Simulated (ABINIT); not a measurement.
# CsBr (Pm-3m): G0W0 with ABINIT, start to end, part 3 of 3

How does a plane-wave GW calculation on CsBr (Pm-3m) run from the first input to the gap?

ABINIT 10.8.3; PBE and many-body steps on it, plane waves. Known limits of the many-body steps: not at the basis limit; screening head approximate; coarse k mesh.

So far. Step 4 (Empty states on the mesh, 2×2×2 mesh, 100 bands): On this mesh the gap is 4.346 eV. Step 5 (Screening, 2×2×2 mesh, 92 bands, screening to 98 eV): Local fields lower ε∞ by 14 %. On a Γ-centred mesh this coarse the value itself is usually too large, while a short band sum pulls it down.

The database entry behind the starting cell differs from later determinations by our own check (0.1 to 0.3 % short, probably kX units), so it need not match the best structure at ambient conditions.

## Step 6: Self-energy, 2×2×2 mesh, 92 bands, screening to 98 eV

The self-energy is evaluated for the states that the input lists, and the levels follow from it, in one-shot runs by the linearised quasiparticle equation.

This step: G0W0 on PBE with spin-orbit coupling, plane waves, norm-conserving pseudopotentials.

run.abi

```
acell 3*1.0 Angstrom
rprim 
  4.286000000000 0.000000000000 0.000000000000
  0.000000000000 4.286000000000 0.000000000000
  0.000000000000 0.000000000000 4.286000000000
ntypat 2
znucl 55 35
natom 2
typat 1 2
xred 
  0.000000000000 0.000000000000 0.000000000000
  0.500000000000 0.500000000000 0.500000000000
pp_dirpath "pseudos"
pseudos "Cs.upf, Br.upf"
ecut 19
nspinor 2
ngkpt 2 2 2
nshiftk 1
shiftk 0 0 0
kptopt 1
chksymbreak 0
istwfk *1
occopt 1
irdwfk 1
optdriver 4
nband 92
gwcalctyp 0
ecutsigx 19
symsigma 0
nkptgw 1
kptgw 
  0.0000000000 0.0000000000 0.0000000000
bdgw 
  13 22
ecuteps 3.6
irdscr 1
ppmodel 1
indata_prefix "in"
outdata_prefix "out"
tmpdata_prefix "tmp"
```

Command:

```
$ OMP_NUM_THREADS=1 mpirun -n 4 abinit run.abi > log
```

Numbers of over 12 decimals in the logs are rounded to 6 here.

Output:

```text
.Version 10.8.3 of ABINIT. v10.8.2 released Aug 2026.

 Symmetries : space group Pm -3 m (#221); Bravais cP (primitive cubic)
[... echo of the input left out ...]
== DATASET  1 ==================================================================
-   mpi_nproc: 4, omp_nthreads: 1 (-1 if OMP is not activated)

--- !DatasetInfo
iteration_state: {dtset: 1, }
dimensions: {natom: 2, nkpt: 4, mband: 92, nsppol: 1, nspinor: 2, nspden: 1, mpw: 2176, }
cutoff_energies: {ecut:  19.0, pawecutdg:  -1.0, }
electrons: {nelect:   1.60000000E+01, charge:   0.00000000E+00, occopt:   1.00000000E+00, tsmear:   1.00000000E-02, }

 SIGMA: Calculation of the GW corrections

 Based on a program developped by R.W. Godby, V. Olevano, G. Onida, and L. Reining.
 Incorporated in ABINIT by V. Olevano, G.-M. Rignanese, and M. Torrent.
.Using double precision arithmetic ; gwpc =  8

[... cell and pseudopotentials left out ...]
--------------------------------------------------------------------------------

 ==== K-mesh for the wavefunctions ====
 Number of points in the irreducible wedge :     4
[... list of points left out ...]
 Together with 48 symmetry operations and time-reversal symmetry
 yields     8 points in the full Brillouin Zone.

 ==== Q-mesh for screening function ====
 Number of points in the irreducible wedge :     4
[... list of points left out ...]
 Together with 48 symmetry operations and time-reversal symmetry
 yields     8 points in the full Brillouin Zone.

 vcoul_init : cutoff-mode = AUXILIARY_FUNCTION
 q-points for optical limit:   1
     1)      0.000010    0.000020    0.000030
 setmesh: FFT mesh size selected  =    32x   32x   32
          total number of points  =        32768

 Number of electrons calculated from density =   16.0000; Expected =   16.0000
 average of density, n =  0.030114
 r_s =    1.9940
 omega_plasma =   16.7394 [eV]

 === KS Band Gaps ===
  >>>> For spin  1
   Minimum direct gap =   4.3465 [eV], located at k-point      :   0.0000  0.0000  0.0000
   Fundamental gap    =   4.3465 [eV], Top of valence bands at :   0.0000  0.0000  0.0000
                                       Bottom of conduction at :   0.0000  0.0000  0.0000
 SIGMA fundamental parameters:
 PLASMON POLE MODEL  1
 number of plane-waves for SigmaX                 2103
 number of plane-waves for SigmaC and W            171
 number of plane-waves for wavefunctions          2103
 number of bands                                    92
 number of independent spin polarizations            1
 number of spinorial components                      2
 number of k-points in IBZ                           4
 number of q-points in IBZ                           4
 number of symmetry operations                      48
 number of k-points in BZ                            8
 number of q-points in BZ                            8
 number of frequencies for dSigma/dE                 9
 frequency step for dSigma/dE [eV]                0.25
 number of omega for Sigma on real axis              0
 max omega for Sigma on real axis  [eV]           0.00
 zcut for avoiding poles [eV]                     0.10

 EPSILON^-1 parameters (SCR file):
 dimension of the eps^-1 matrix on file            171
 dimension of the eps^-1 matrix used               171
 number of plane-waves for wavefunctions          2103
 number of bands                                    92
 number of q-points in IBZ                           4
 number of frequencies                               2
 number of real frequencies                          1
 number of imag frequencies                          1

 matrix elements of self-energy operator (all in [eV])

 Perturbative Calculation

--- !SelfEnergy_ee
iteration_state: {dtset: 1, }
kpoint     : [   0.000,    0.000,    0.000, ]
spin       : 1
KS_gap     :    4.347
QP_gap     :    6.120
Delta_QP_KS:    1.773
data: !SigmaeeData |
     Band     E0 <VxcDFT>   SigX SigC(E0)      Z dSigC/dE  Sig(E)    E-E0       E
       13   1.552 -12.763 -16.285   2.507   0.816  -0.225 -13.591  -0.828   0.724
       14   1.552 -12.763 -16.315   2.512   0.816  -0.225 -13.612  -0.849   0.703
       15   1.552 -12.763 -16.313   2.512   0.816  -0.225 -13.610  -0.847   0.705
       16   1.552 -12.763 -16.315   2.513   0.816  -0.225 -13.611  -0.848   0.704
       17   5.898  -7.230  -3.149  -2.993   0.851  -0.176  -6.304   0.926   6.824
       18   5.898  -7.230  -3.149  -2.993   0.851  -0.176  -6.305   0.926   6.824
       19   6.296  -7.279  -3.264  -2.868   0.845  -0.184  -6.310   0.970   7.265
       20   6.296  -7.279  -3.264  -2.868   0.845  -0.184  -6.310   0.969   7.265
       21   6.296  -7.279  -3.264  -2.868   0.845  -0.184  -6.310   0.970   7.265
       22   6.296  -7.279  -3.264  -2.868   0.845  -0.184  -6.310   0.970   7.265

== END DATASET(S) ==============================================================
================================================================================

 -outvars: echo values of variables after computation  --------
           etotal      0.0000000000E+00
            nband          92
             nkpt           4
          spgroup         221
 [... the other variables as echoed above ...]

 Calculation completed.
```

It took 7.6 s on 4 MPI ranks of Arm Neoverse V2, shared host; peak memory 0.49 GiB.

Numbers from this step:

| Item | Value |
| --- | --- |
| G0W0 gap on the points computed | 6.1 eV |
| starting gap on the mesh | 4.346 eV |
| k of the valence top | 0, 0, 0 |
| k of the conduction bottom | 0, 0, 0 |
| Z at the valence top | 0.816 |
| Z at the conduction bottom | 0.851 |
| least direct G0W0 gap on the computed points | 6.1 eV |

The gap on the mesh goes from 4.35 eV to 6.10 eV, a correction of +1.75 eV.

Limits: finite bands, cutoff and mesh; screening head approximate; coarse k mesh. v1 is the top filled band, c1 the lowest empty one. Levels before and after the correction, in eV, zero at the valence-band top of each column:

```csv
,conduction bottom,valence top
Kohn-Sham,4.35,0.00
G0W0,6.10,0.00
```

```csv
,level,energy (eV)
Kohn-Sham,Γ v4,0.000
Kohn-Sham,Γ v3-v1,0.000
Kohn-Sham,Γ c1-c2,4.346
Kohn-Sham,Γ c3-c6,4.744
G0W0,Γ v4,0.000
G0W0,Γ v3-v1,-0.021
G0W0,Γ c1-c2,6.100
G0W0,Γ c3-c6,6.541
```

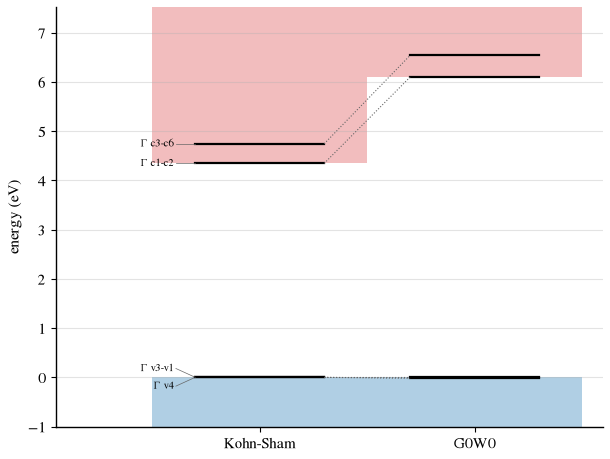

Levels before and after the correction. Shaded: valence and conduction bands.

## Step 7: Where the time went

Times are wall times on 4 MPI ranks of Arm Neoverse V2, shared host, good to a factor of about two.

```
                          step   time  share  memory (GiB)
                  ground state   14 s   21 %          0.28
bands along the symmetry lines   23 s   34 %           0.3
      empty states on the mesh   18 s   27 %          0.29
                     screening  5.4 s    8 %          0.54
                   self-energy  7.6 s   11 %          0.49
```

## Step 8: Outcome

```json
{"PBE gap": "4.35 eV, direct", "G0W0 gap on the mesh": "6.10 eV", "GW settings": "2×2×2 mesh, 92 bands, screening to 98 eV, Godby-Needs plasmon pole", "known limits": "not at the basis limit; screening head approximate; coarse k mesh"}
```

What this shows: G0W0 moves the gap on the mesh from 4.35 eV to 6.10 eV (+1.75 eV), with Z of 0.82 and 0.85 at the edges. Local fields lower the RPA ε∞ on this mesh from 3.76 to 3.22; a Γ-centred mesh this coarse tends to raise both, most where the direct gap is narrow, while a short band sum lowers them. Only 1 of the mesh's irreducible points was corrected, so a valley elsewhere could overtake. Bands and cutoff are finite, so the gap is not at the basis limit. The miss can reach some tenths of an eV and take either sign; the mesh is an error of its own. In the G0W0 run levels were corrected at 1 k point alone, so a gap called «on the mesh» is the least over those, and an edge elsewhere would be missed. The 2×2×2 mesh is coarse for this cell, which bears on the long-range parts of exchange and screening. The long-wavelength limit of the screening leaves out the non-local commutator, which shifts ε∞.

[Paths, hosts, dates, memory and timing lines, banners, echoed tables and standing remarks are left out of the program output.]

[Logs are printed without paths, hosts, clocks, repeated set-up lines and the standing remarks that a program may print on its own settings, such as how far it seeks lower states.]

[Runs of the session that timed out or met a known fault of the program may be left out.]

[Hosts, paths, dates, database ids (printed as entryN), source tags and the programs' standing remarks are cut or masked in the printed files.]

[G0W0 gaps are taken among the corrected bands and points alone; a level outside them can change the order at an edge.]

[Where the unnamed code stands beside ABINIT at settings called matched, ABINIT's density can come from a denser mesh and the files from another edition; pairs whose starting gaps differed by over 0.03 eV were left out, so agreement reads better than it is.]
